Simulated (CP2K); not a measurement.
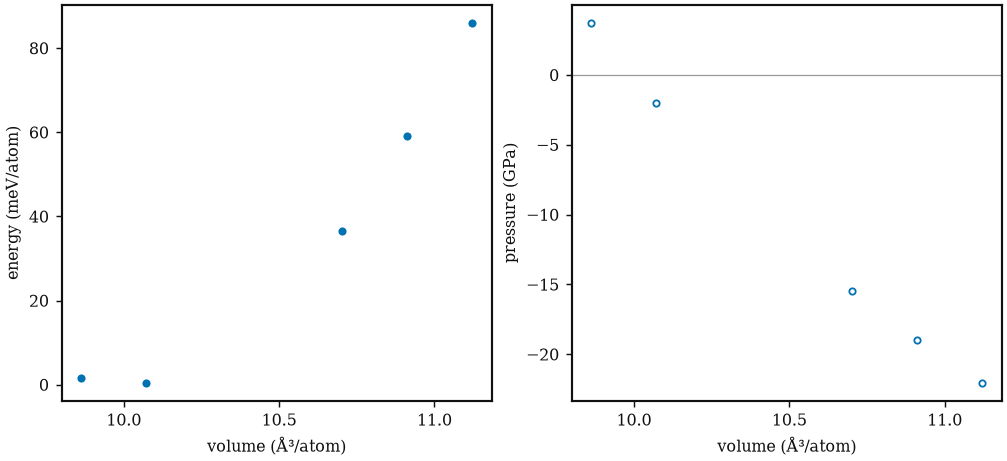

Plotted: energy and pressure against volume for Ni, space group Fm-3m (No. 225).

Cell as given: a = 2.457 Å, b = 2.457 Å, c = 2.457 Å, α = 60.00°, β = 60.00°, γ = 60.00°; 1 atom.

How it was computed, with CP2K 2026.2: DFT in Gaussian orbitals with a plane-wave density, collinear spins; energies at scaled volumes of the given cell, shape and fractions fixed, counted from the fit's minimum, third-order Birch-Murnaghan fit. Level: LDA, collinear spin.

k mesh 13×13×13; occupations Fermi–Dirac; smearing width 0.1 eV; potentials GTH PADE with UZH TZVP basis (short range sets on d metals); density cutoff 8163 eV; program settings ngrids 5, basis sets Ni TZVP-MOLOPT-SR-GTH-q18, cutoff ry 600 Ry, rel cutoff ry 60 Ry.

The points at volume 10.28 Å³/atom and 10.49 Å³/atom are left out of the plot. What values does the calculation give there?

```tsv
volume (Å³/atom)	energy (meV/atom)	pressure (GPa)
10.28	6.47	-7.04
10.49	18.72	-11.51
```

Time and hardware: the LDA equation of state behind this took 32 min on one thread of Intel Xeon Platinum 8375C (Ice Lake). The host was shared with other jobs.
